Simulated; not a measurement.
# BaTiO3: what the fields show

Input

```
crystal:
  lattice:
    - [3.9998, 0.0, 0.0]
    - [0.0, 3.9998, 0.0]
    - [0.0, 0.0, 4.018]
  atoms:
    - { symbol: Ba, position: [0.0, 0.0, 0.0] }
    - { symbol: Ti, position: [0.5, 0.5, 0.49] }
    - { symbol: O, position: [0.0, 0.5, 0.517] }
    - { symbol: O, position: [0.5, 0.0, 0.517] }
    - { symbol: O, position: [0.5, 0.5, 0.019] }
hamiltonian:
  xc: pbe
  pseudopotentials: { kind: paw }
kpoints:
  mp_grid: { grid: [9, 9, 9] }
scf:
  occupations: { method: fermi_dirac, width: 0.05 }
output:
  forces: true
  stress: true
  eigenvalues: true
  write_density: true
  write_potential: true
  elf: true
  volumetric_format: npy
```

Run with:

```sh
dft run input.yaml --threads 2 --pin off --max-ram 5120MiB --backend cpu --events-out ev --progress --plain --runs-dir out
```

Below, planes, directions and counts refer to the conventional cell (a = 4.00 Å, b = 4.00 Å, c = 4.02 Å, α = 90.00°, β = 90.00°, γ = 90.00°).

Space group P4mm; not relaxed (largest force 0.3 eV/Å); computed pressure about 2 GPa in this cell.

All numbers below come from an electronic-structure code Kohn-Sham DFT of a periodic cell, PBE, built-in PAW.

In a PAW calculation such maps are meaningful between the atoms, not at the nuclei.

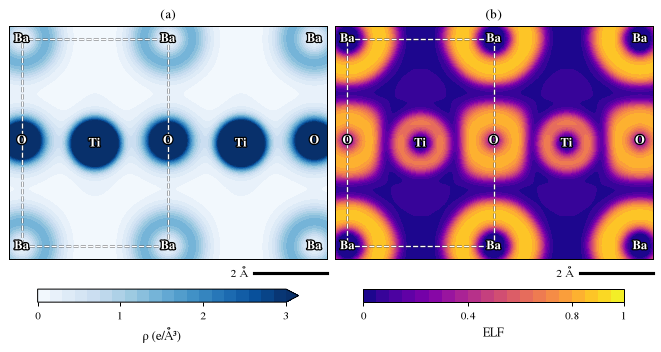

Figure 1. (a) valence charge density (pseudo); (b) ELF on the (011̄) plane of the conventional cell.

What does the map show?

Answer.
- The plane passes through Ba, Ti and O nuclei.
- Ba–O (2.79 Å): ρ is about 0.21 e/Å³ halfway; the ELF is about 0.15 at the midpoint: a closed-shell, largely ionic contact.
- Ti–O (2.00 Å): the density is about 0.63 e/Å³ at the midpoint; the ELF peaks at about 0.85 in the valence shell of O, 0.6 Å from its nucleus, and is about 0.20 at the midpoint; no shared electron pair shows on this line.
- Ba–O (2.88 Å): ρ at the midpoint is about 0.18 e/Å³; the ELF is about 0.10 at the midpoint: an ionic contact with no shared pair.
- Between the atoms the lowest density in this plane is 0.04 e/Å³.
- The features right at Ba and Ti lie inside the PAW spheres, where the map follows smoothed inner orbitals and isn't to be read closely.

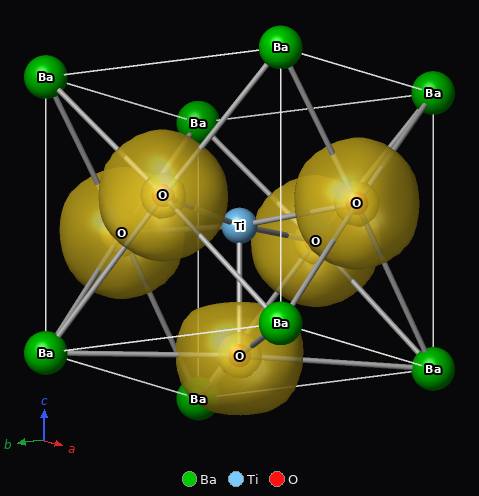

Figure 2. Isosurface of the ELF at 0.65 (yellow), seen at an oblique angle. Core shells and regions of very low density are left out. Sticks mark near contacts.

What do the ELF domains correspond to?

Answer. The ELF exceeds this value in three regions wrapped around O (the valence shell of each), counted in one cell of 5 atoms. Any copies at cell faces, edges or corners count once. Along the contacts the grid gives the following. Ti–O (1.89 Å): the ELF peaks at about 0.80 in the valence shell of O, 0.6 Å from its nucleus, and is about 0.25 at the midpoint (no localised pair shows between them).

Does the calculation give a band gap?

Answer. It is gapped, with a Kohn–Sham gap of 1.9 eV on the k-point mesh (the band edges may lie off the mesh, which would make the gap smaller).

Time and hardware: the PBE single point behind this (5 atoms in its input) took 5.4 s of wall time on 2 threads of Intel Xeon Platinum 8488C (Sapphire Rapids), with a peak memory of 0.45 GiB. The host was shared with other jobs. The program was a development build.
